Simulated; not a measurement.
# A scaling study of G0W0 on SrZrO3 (P4mm)

Wanted: scaling of time and memory of G0W0 for SrZrO3 (P4mm), at one physical accuracy.

Main program and level: unnamed code; G0W0 on LDA, plane waves, PAW.

### 1. The starting structure

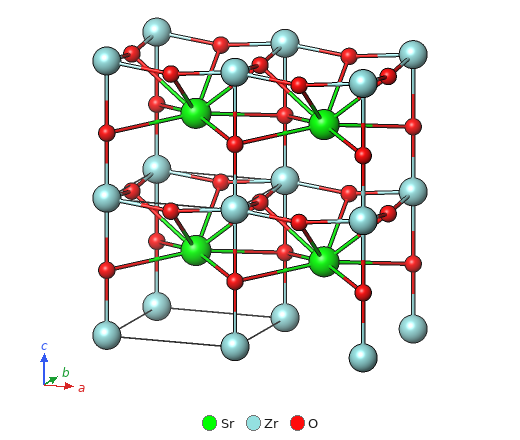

Start, viewed slightly off an axis; strontium green, zirconium light teal, oxygen red. 2×1×2 cells are drawn. Some periodic images of atoms are drawn too.

The cell and positions are those that the Materials Project relaxed with its own functionals (PBE, PBE+U or r2SCAN), kept fixed. The default PAW set here is soft_2. Its files were made with PBE.

### 2. 5 atoms (1×1×1 cells), 2×2×2 mesh

G0W0 replaces the xc potential by the self-energy, built once from these orbitals. Only a window of levels is corrected, while the sums run over the empty bands that the input names.

The input, input.yaml:

```yaml
crystal:
  lattice:
    - [4.176861, 0.0, 0.0]
    - [0.0, 4.176861, 0.0]
    - [0.0, 0.0, 4.274988]
  atoms:
    - { symbol: Sr, position: [0.5, 0.5, 0.558984] }
    - { symbol: Zr, position: [0.0, 0.0, 0.004599] }
    - { symbol: O, position: [0.0, 0.0, 0.479002] }
    - { symbol: O, position: [0.5, 0.0, 0.950708] }
    - { symbol: O, position: [0.0, 0.5, 0.950708] }
kpoints:
  mp_grid: { grid: [2, 2, 2] }
hamiltonian:
  xc: lda
scf:
  occupations: { method: fixed }
gw:
  n_empty_bands: 78
  ecut_chi: 60.0
  qp_bands: [v1, c1]
  qp_kpoints: band_edges
  screening: { model: contour_deformation }
```

On the command line:

```bash
$ dft run input.yaml --threads 16 --pin off --max-ram 36864MiB --backend cpu --events-out ev --progress --plain --runs-dir out
```

Numbers of over 12 decimals in the logs are rounded to 6 here.

The log of the run:

```text
Engine: dft, aarch64-unknown-linux-gnu
Pseudopotentials: kind: paw
Pseudopotential: Sr, paw, valence charge 10, recommended cutoff 420 eV (normal), Sr.paw
Pseudopotential: Zr, paw, valence charge 12, recommended cutoff 420 eV (normal), Zr.paw
Pseudopotential: O, paw, valence charge 6, recommended cutoff 420 eV (normal), O.paw
Functional definition: SPW92
  exchange = slater_x
  correlation = pw_c
Crystal: 5 atoms, lattice volume = 74.582 Å³
Basis set: ecut = 420 eV, 1407 PW (Γ)
Bands: 25, of which v1, the nominal top of the filled ones, is band 20 counted from 1 (19 counted from 0)
Symmetry: 8 space group operations
Space group: P4mm (ITA 99), of the structure as read, at distance tolerance 4.2e-5 Å
k-points: 6 of 8
Non-local potential: Sr, projectors of the file, l = 0: 3, l = 1: 2, l = 2: 2
Non-local potential: Zr, projectors of the file, l = 0: 3, l = 1: 2, l = 2: 2, l = 3: 2
Non-local potential: O, projectors of the file, l = 0: 2, l = 1: 2, l = 2: 1
PAW form: soft (Blöchl's): semilocal exchange-correlation on the pseudo side does not see the compensation charge
PAW frozen core: Sr, regenerated for the run's functional, and the local potential with it (the file was generated under x = pbe(κ = 0.804, μ = 0.219515), c = pbe(β = 0.066725))
PAW frozen core: Zr, regenerated for the run's functional, and the local potential with it (the file was generated under x = pbe(κ = 0.804, μ = 0.219515), c = pbe(β = 0.066725))
PAW frozen core: O, regenerated for the run's functional, and the local potential with it (the file was generated under x = pbe(κ = 0.804, μ = 0.219515), c = pbe(β = 0.066725))
PAW one-centre angular grid: Sr, 110 points (default); XC on 64 Gauss nodes
PAW one-centre angular grid: Zr, 590 points (default); XC on 64 Gauss nodes
PAW one-centre angular grid: O, 110 points (default); XC on 64 Gauss nodes
Initial density: superposition of atomic densities (neutral atoms: chi_scale 0, normalization atom), corrected by the library's trained network
Initial wavefunctions: pseudopotential atomic-orbital guess
Functional: x = slater, c = lda
SCF iter   1: F=—  HF=-9196.316983 eV  |F-HF|=—  |Δ(HF+E_count)|=         —  Δρ=1.44e-2  dr2=1.32e-1  ethr=1.77e-3  ⟨swp⟩=5.0  Hψ=678  notcnv=0  defer=11
preconditioner: auto → Resta (q_TF=auto, 2.459 Å⁻¹)  ε∞=3.7  [insulator: Δε(μ)=2.946 eV  Ē_g=15.826 eV  n_scr=18 (ndim 8)  ℏωp=25.8 eV  f_vac=0.007  ε∞_Penn≈3.7]
SCF iter   2: F=—  HF=-9196.289118 eV  |F-HF|=—  |Δ(HF+E_count)|=   2.79e-2  Δρ=5.62e-3  dr2=1.32e-2  ethr=3.29e-4  ⟨swp⟩=2.2  Hψ=276  notcnv=0  defer=16
SCF iter   3: F=—  HF=-9196.285728 eV  |F-HF|=—  |Δ(HF+E_count)|=   3.39e-3  Δρ=2.38e-3  dr2=3.09e-3  ethr=3.30e-5  ⟨swp⟩=2.3  Hψ=239  notcnv=0  defer=17
SCF iter   4: F=—  HF=-9196.284745 eV  |F-HF|=—  |Δ(HF+E_count)|=   9.84e-4  Δρ=5.20e-4  dr2=1.47e-4  ethr=7.71e-6  ⟨swp⟩=2.8  Hψ=215  notcnv=0  defer=16
SCF iter   5: F=—  HF=-9196.284714 eV  |F-HF|=—  |Δ(HF+E_count)|=   3.10e-5  Δρ=1.99e-4  dr2=2.69e-5  ethr=3.68e-7  ⟨swp⟩=2.0  Hψ=203  notcnv=0  defer=15
SCF iter   6: F=—  HF=-9196.284709 eV  |F-HF|=—  |Δ(HF+E_count)|=   4.62e-6  Δρ=5.01e-5  dr2=1.49e-6  ethr=6.73e-8  ⟨swp⟩=2.0  Hψ=219  notcnv=0  defer=11
SCF iter   7: F=-9196.284709 eV  HF=-9196.284709 eV  |F-HF|=2.34e-8  |Δ(HF+E_count)|=   1.12e-7  Δρ=1.18e-5  dr2=8.94e-8  ethr=2.50e-10  ⟨swp⟩=7.8  Hψ=781  notcnv=0
SCF 1 converged in 7 iterations: F = -9196.284709 eV  dr2 = 8.94e-8
[...]
NSCF: frozen V_eff on 6 k-points
G₀W₀ screening: q 1/6
[... further progress lines ...]
SCF converged after 7 iterations
Free energy (F): -9196.284709 eV
Harris-Foulkes:  -9196.284709 eV  (|F-HF|=2.34e-8)
Internal energy: -9196.284709 eV  (E = F + TS)
E sigma→0 (E₀):  -9196.284709 eV
Fermi energy:    8.051151 eV
--- Per-component energies (eV) ---
  E_band       = -207.314326
  E_kinetic    = 1100.868120
  E_local      = -2386.192124  (includes V_loc(G=0)·N_el)
  E_nonlocal   = 434.336519
  E_hartree    = 756.209512
  E_xc         = -550.987389
  E_vxc        = -633.952322  (∫ρ·V_xc dr)
  E_paw        = -5885.729966  (= ΣΔE_a)
  E_vpaw       = -234.805655  (= ΣTr[D̂ρ^β])
  E_aug_tail   = 0.007523  (compensation charges beyond the density's cutoff)
  E_ewald      = -2665.752204
  E_core_change = 0.955301  (= ΣΔE_core)
  E_smearing   = -0.000000  (= −TS)
  E_closure    = 0.000000  (closes the sum)
  Σ components = -9196.284709   (vs F -9196.284709, Δ=0.00e0)
--- Band table (eV; the first three rows and the last of 6) ---
  k-point 0: bands = [... 16 lower, 7.0482, 7.4771, 7.4771, 7.7115, 11.1438, 11.7449, 11.7449, 12.0620, ... 1 higher]
  k-point 1: bands = [... 16 lower, 6.3607, 6.3607, 7.5902, 7.5902, 11.4551, 13.6730, 13.6730, 14.4619, ... 1 higher]
  k-point 2: bands = [... 16 lower, 6.3030, 6.6386, 7.2893, 7.5964, 11.9795, 13.0793, 13.3208, 14.3480, ... 1 higher]
  k-point 5: bands = [... 16 lower, 4.9052, 7.8705, 8.0388, 8.0388, 14.1021, 14.1021, 14.2686, 14.2993, ... 1 higher]
--- G₀W₀: contour deformation, 6 samples at zero and on the imaginary axis and 1 off it, 8 q-points, 78 empty bands' worth ---
  eigenvalues of the whole cell's RPA ε∞ on this k-mesh (on a slab, of 1 + 4πα/V) = 5.2852, 5.2852, 5.3638; static W/v taken at q = 0 is 0.188297
  gw.qp_kpoints: band_edges: 6 of 6 stored k-points solved, in 1 pass; an edge of the gap read off the rows below is read off those points alone
    ik  band        ε_KS         Σx   Σc(E_QP)       V_xc       Z   E_QP_lin       E_QP  E_QP is
     0    20      7.7115   -26.8924     5.2733   -21.4559  0.7451     7.5478     7.5482  root
     0    21     11.1438    -9.3043    -4.8649   -15.7242  0.8007    12.7350    12.6988  root
     1    20      7.5902   -26.5630     5.1261   -21.2861  0.7455     7.4389     7.4393  root
     1    21     11.4551    -9.7626    -5.0211   -16.3954  0.7955    13.1088    13.0667  root
     2    20      7.5964   -26.8606     5.2944   -21.3803  0.7446     7.4100     7.4106  root
     2    21     11.9795   -10.5921    -4.7916   -17.0082  0.7927    13.6452    13.6040  root
     3    20      8.0512   -25.3743     4.7992   -20.4625  0.7453     7.9385     7.9387  root
     3    21     13.4643   -12.5763    -4.9610   -19.3055  0.7650    15.2992    15.2326  root
     4    20      7.8232   -25.3781     4.8644   -20.4017  0.7441     7.7110     7.7113  root
     4    21     13.4377   -12.7017    -4.7464   -19.2304  0.7717    15.2802    15.2199  root
     5    20      8.0388   -25.3909     4.8193   -20.4588  0.7450     7.9258     7.9261  root
     5    21     14.1021    -8.1570    -4.5226   -14.1765  0.8039    15.6338    15.5991  root
```

Elapsed: 0.97 s, on 16 threads of Arm Neoverse V2, shared host; peak memory 0.43 GiB; 7.8 s of CPU time.

This step gave:

```
bands summed                                 : 98
RPA ε∞ on this mesh (eigenvalues)            : 5.285, 5.285, 5.364
plane waves in the screening matrix          : 81
q-points in the mesh                         : 8
G0W0 gap on the mesh                         : 4.760 eV
k of the valence top                         : 0, -0.5, -0.5
k of the conduction bottom                   : 0, 0, 0
starting gap on the mesh                     : 3.093 eV
Z at the valence top                         : 0.7453
Z at the conduction bottom                   : 0.8007
least direct G0W0 gap on the computed points : 5.151 eV
```

The gap on the mesh goes from 3.09 eV to 4.76 eV, a correction of +1.67 eV. Between the two edge states, bare exchange in place of the xc potential would open the gap by 11.33 eV, and correlation takes back 9.66 eV.

### 3. No symmetry, 2×2×2 mesh

input.yaml, as its differences from that of step 2:

```diff
@@ -11,2 +11,3 @@
     - { symbol: O, position: [0.0, 0.5, 0.950708] }
+  symmetry: { detect: false }
 kpoints:
```

The log of the run:

```text
[...]
Crystal: 5 atoms, lattice volume = 74.582 Å³
Basis set: ecut = 420 eV, 1407 PW (Γ)
Bands: 25, of which v1, the nominal top of the filled ones, is band 20 counted from 1 (19 counted from 0)
Symmetry: 1 space group operations
k-points: 8
[...]
SCF iter   1: F=—  HF=-9196.317275 eV  |F-HF|=—  |Δ(HF+E_count)|=         —  Δρ=1.44e-2  dr2=1.33e-1  ethr=1.77e-3  ⟨swp⟩=5.0  Hψ=911  notcnv=0  defer=15
[...]
3    21     13.4643   -12.5763    -4.9610   -19.3055  0.7650    15.2992    15.2325  root
[...]
6    20      7.8232   -25.3781     4.8644   -20.4017  0.7441     7.7110     7.7113  root
     6    21     13.4377   -12.7017    -4.7464   -19.2304  0.7717    15.2801    15.2199  root
     7    20      8.0387   -25.3909     4.8193   -20.4588  0.7450     7.9258     7.9261  root
     7    21     14.1020    -8.1570    -4.5226   -14.1766  0.8039    15.6338    15.5990  root
[key lines of the parts left out:]
SCF converged after 7 iterations
Free energy (F): -9196.284709 eV
Fermi energy:    8.051123 eV
```

Wall time 1.2 s (16 threads); peak memory 0.48 GiB; 11 s of CPU time.

Numbers from this step:

* bands summed: 98
* RPA ε∞ on this mesh (eigenvalues): 5.285, 5.285, 5.364
* plane waves in the screening matrix: 81
* G0W0 gap on the mesh: 4.760 eV
* k of the valence top: 0, -0.5, -0.5
* k of the conduction bottom: 0, 0, 0
* starting gap on the mesh: 3.093 eV
* least direct G0W0 gap on the computed points: 5.151 eV

Against the run with 2×2×2 mesh, 78 empty bands, screening to 60 eV, the gap moves by +0.000 eV.

### 4. 1 thread, 2×2×2 mesh

input.yaml, as its differences from that of step 3:

```diff
@@ -11,3 +11,2 @@
     - { symbol: O, position: [0.0, 0.5, 0.950708] }
-  symmetry: { detect: false }
 kpoints:
```

On the command line:

```bash
$ dft run input.yaml --threads 1 --pin off --max-ram 36864MiB --backend cpu --events-out ev --progress --plain --runs-dir out
```

The log of the run:

```text
[...]
Crystal: 5 atoms, lattice volume = 74.582 Å³
Basis set: ecut = 420 eV, 1407 PW (Γ)
Bands: 25, of which v1, the nominal top of the filled ones, is band 20 counted from 1 (19 counted from 0)
Symmetry: 8 space group operations
[...]
k-points: 6 of 8
[...]
3    20      8.0512   -25.3743     4.7992   -20.4625  0.7453     7.9385     7.9387  root
     3    21     13.4643   -12.5763    -4.9610   -19.3055  0.7650    15.2992    15.2326  root
     4    20      7.8232   -25.3781     4.8644   -20.4017  0.7441     7.7110     7.7113  root
     4    21     13.4377   -12.7017    -4.7464   -19.2304  0.7717    15.2802    15.2199  root
     5    20      8.0388   -25.3909     4.8193   -20.4588  0.7450     7.9258     7.9261  root
     5    21     14.1021    -8.1570    -4.5226   -14.1765  0.8039    15.6338    15.5991  root
[key lines of the parts left out:]
SCF converged after 7 iterations
Free energy (F): -9196.284709 eV
Fermi energy:    8.051151 eV
```

Wall time 4.8 s (1 thread); peak memory 0.3 GiB.

This step gave:

```yaml
bands_summed: 98
rpa_eps_infinity_on_this_mesh_eigenvalues: 5.285, 5.285, 5.364
plane_waves_in_the_screening_matrix: 81
g0w0_gap_on_the_mesh: 4.760 eV
k_of_the_valence_top: 0, -0.5, -0.5
k_of_the_conduction_bottom: 0, 0, 0
starting_gap_on_the_mesh: 3.093 eV
least_direct_g0w0_gap_on_the_computed_points: 5.151 eV
```

Against the run with 2×2×2 mesh, 78 empty bands, screening to 60 eV, the gap moves by +0.000 eV.

### 5. 2 threads, 2×2×2 mesh

input.yaml is that of step 4.

On the command line:

```bash
$ dft run input.yaml --threads 2 --pin off --max-ram 36864MiB --backend cpu --events-out ev --progress --plain --runs-dir out
```

The log of the run:

```text
[...]
Crystal: 5 atoms, lattice volume = 74.582 Å³
Basis set: ecut = 420 eV, 1407 PW (Γ)
Bands: 25, of which v1, the nominal top of the filled ones, is band 20 counted from 1 (19 counted from 0)
Symmetry: 8 space group operations
[...]
k-points: 6 of 8
[...]
3    20      8.0512   -25.3743     4.7992   -20.4625  0.7453     7.9385     7.9387  root
     3    21     13.4643   -12.5763    -4.9610   -19.3055  0.7650    15.2992    15.2326  root
     4    20      7.8232   -25.3781     4.8644   -20.4017  0.7441     7.7110     7.7113  root
     4    21     13.4377   -12.7017    -4.7464   -19.2304  0.7717    15.2802    15.2199  root
     5    20      8.0388   -25.3909     4.8193   -20.4588  0.7450     7.9258     7.9261  root
     5    21     14.1021    -8.1570    -4.5226   -14.1765  0.8039    15.6338    15.5991  root
[key lines of the parts left out:]
SCF converged after 7 iterations
Free energy (F): -9196.284709 eV
Fermi energy:    8.051151 eV
```

It took 2.6 s on 2 threads; peak memory 0.32 GiB.

(Unchanged from step 4.)

Against the run with 2×2×2 mesh, 78 empty bands, screening to 60 eV, the gap moves by +0.000 eV.

### 6. 4 threads, 2×2×2 mesh

input.yaml is that of step 5.

On the command line:

```bash
$ dft run input.yaml --threads 4 --pin off --max-ram 36864MiB --backend cpu --events-out ev --progress --plain --runs-dir out
```

The log of the run:

```text
[...]
Crystal: 5 atoms, lattice volume = 74.582 Å³
Basis set: ecut = 420 eV, 1407 PW (Γ)
Bands: 25, of which v1, the nominal top of the filled ones, is band 20 counted from 1 (19 counted from 0)
Symmetry: 8 space group operations
[...]
k-points: 6 of 8
[...]
3    20      8.0512   -25.3743     4.7992   -20.4625  0.7453     7.9385     7.9387  root
     3    21     13.4643   -12.5763    -4.9610   -19.3055  0.7650    15.2992    15.2326  root
     4    20      7.8232   -25.3781     4.8644   -20.4017  0.7441     7.7110     7.7113  root
     4    21     13.4377   -12.7017    -4.7464   -19.2304  0.7717    15.2802    15.2199  root
     5    20      8.0388   -25.3909     4.8193   -20.4588  0.7450     7.9258     7.9261  root
     5    21     14.1021    -8.1570    -4.5226   -14.1765  0.8039    15.6338    15.5991  root
[key lines of the parts left out:]
SCF converged after 7 iterations
Free energy (F): -9196.284709 eV
Fermi energy:    8.051151 eV
```

Run time: 1.7 s. Hardware: 4 threads; peak memory 0.38 GiB.

(Unchanged from step 4.)

Against the run with 2×2×2 mesh, 78 empty bands, screening to 60 eV, the gap moves by +0.000 eV.

### 7. 8 threads, 2×2×2 mesh

input.yaml is that of step 6.

On the command line:

```bash
$ dft run input.yaml --threads 8 --pin off --max-ram 36864MiB --backend cpu --events-out ev --progress --plain --runs-dir out
```

The log of the run:

```text
[...]
Crystal: 5 atoms, lattice volume = 74.582 Å³
Basis set: ecut = 420 eV, 1407 PW (Γ)
Bands: 25, of which v1, the nominal top of the filled ones, is band 20 counted from 1 (19 counted from 0)
Symmetry: 8 space group operations
[...]
k-points: 6 of 8
[...]
3    20      8.0512   -25.3743     4.7992   -20.4625  0.7453     7.9385     7.9387  root
     3    21     13.4643   -12.5763    -4.9610   -19.3055  0.7650    15.2992    15.2326  root
     4    20      7.8232   -25.3781     4.8644   -20.4017  0.7441     7.7110     7.7113  root
     4    21     13.4377   -12.7017    -4.7464   -19.2304  0.7717    15.2802    15.2199  root
     5    20      8.0388   -25.3909     4.8193   -20.4588  0.7450     7.9258     7.9261  root
     5    21     14.1021    -8.1570    -4.5226   -14.1765  0.8039    15.6338    15.5991  root
[key lines of the parts left out:]
SCF converged after 7 iterations
Free energy (F): -9196.284709 eV
Fermi energy:    8.051151 eV
```

The job ended after 1.1 s (8 threads; peak memory 0.43 GiB).

(Unchanged from step 4.)

Against the run with 2×2×2 mesh, 78 empty bands, screening to 60 eV, the gap moves by +0.000 eV.

### 8. 10 atoms (2×1×1 cells), 1×2×2 mesh

The input, input.yaml:

```yaml
crystal:
  lattice:
    - [8.353722, 0.0, 0.0]
    - [0.0, 4.176861, 0.0]
    - [0.0, 0.0, 4.274988]
  atoms:
    - { symbol: Sr, position: [0.25, 0.5, 0.558984] }
    - { symbol: Zr, position: [0.0, 0.0, 0.004599] }
    - { symbol: O, position: [0.0, 0.0, 0.479002] }
    - { symbol: O, position: [0.25, 0.0, 0.950708] }
    - { symbol: O, position: [0.0, 0.5, 0.950708] }
    - { symbol: Sr, position: [0.75, 0.5, 0.558984] }
    - { symbol: Zr, position: [0.5, 0.0, 0.004599] }
    - { symbol: O, position: [0.5, 0.0, 0.479002] }
    - { symbol: O, position: [0.75, 0.0, 0.950708] }
    - { symbol: O, position: [0.5, 0.5, 0.950708] }
kpoints:
  mp_grid: { grid: [1, 2, 2] }
hamiltonian:
  xc: lda
scf:
  occupations: { method: fixed }
gw:
  n_empty_bands: 156
  ecut_chi: 60.0
  qp_bands: [v1, c1]
  qp_kpoints: band_edges
  screening: { model: contour_deformation }
```

On the command line:

```bash
$ dft run input.yaml --threads 16 --pin off --max-ram 36864MiB --backend cpu --events-out ev --progress --plain --runs-dir out
```

The log of the run:

```text
[...]
Crystal: 10 atoms, lattice volume = 149.164 Å³
Basis set: ecut = 420 eV, 2857 PW (Γ)
Bands: 50, of which v1, the nominal top of the filled ones, is band 40 counted from 1 (39 counted from 0)
Symmetry: 8 space group operations
[...]
k-points: 4
[...]
1    40      8.0511   -25.3743     4.8004   -20.4625  0.7453     7.9396     7.9398  root
     1    41     11.4550    -9.7626    -5.0208   -16.3953  0.7955    13.1090    13.0669  root
     2    40      7.8231   -25.3781     4.8649   -20.4017  0.7441     7.7113     7.7116  root
     2    41     11.9794   -10.5922    -4.7917   -17.0082  0.7927    13.6451    13.6038  root
     3    40      8.0511   -25.3744     4.8005   -20.4625  0.7453     7.9396     7.9398  root
     3    41     13.4642   -12.5763    -4.9593   -19.3055  0.7651    15.3009    15.2340  root
[key lines of the parts left out:]
SCF converged after 8 iterations
Free energy (F): -18392.569418 eV
Fermi energy:    8.051116 eV
```

Run time: 2.4 s. Hardware: 16 threads; peak memory 0.78 GiB; 23 s of CPU time.

Numbers from this step:

```yaml
bands_summed: 196
rpa_eps_infinity_on_this_mesh_eigenvalues: 5.285, 5.285, 5.364
plane_waves_in_the_screening_matrix: 151
g0w0_gap_on_the_mesh: 4.759 eV
k_of_the_valence_top: 0, -0.5, -0.5
k_of_the_conduction_bottom: 0, 0, 0
starting_gap_on_the_mesh: 3.093 eV
least_direct_g0w0_gap_on_the_computed_points: 5.127 eV
```

The gap on the mesh goes from 3.09 eV to 4.76 eV, a correction of +1.67 eV. Between the two edge states, bare exchange in place of the xc potential would open the gap by 11.33 eV, and correlation takes back 9.67 eV.

(Continued in part 2 of 2.)

[Paths, hosts, dates, memory and timing lines, banners, echoed tables and standing remarks are left out of the program output.]

[Logs are printed without paths, hosts, clocks, repeated set-up lines and the standing remarks that a program may print on its own settings, such as how far it seeks lower states.]

[Runs of the session that timed out or met a known fault of the program may be left out.]

[Cells called generated may have been cut or substituted from an entry of the Crystallography Open Database or the Materials Project.]

[Hosts, paths, dates, database ids (printed as entryN), source tags and the programs' standing remarks are cut or masked in the printed files.]
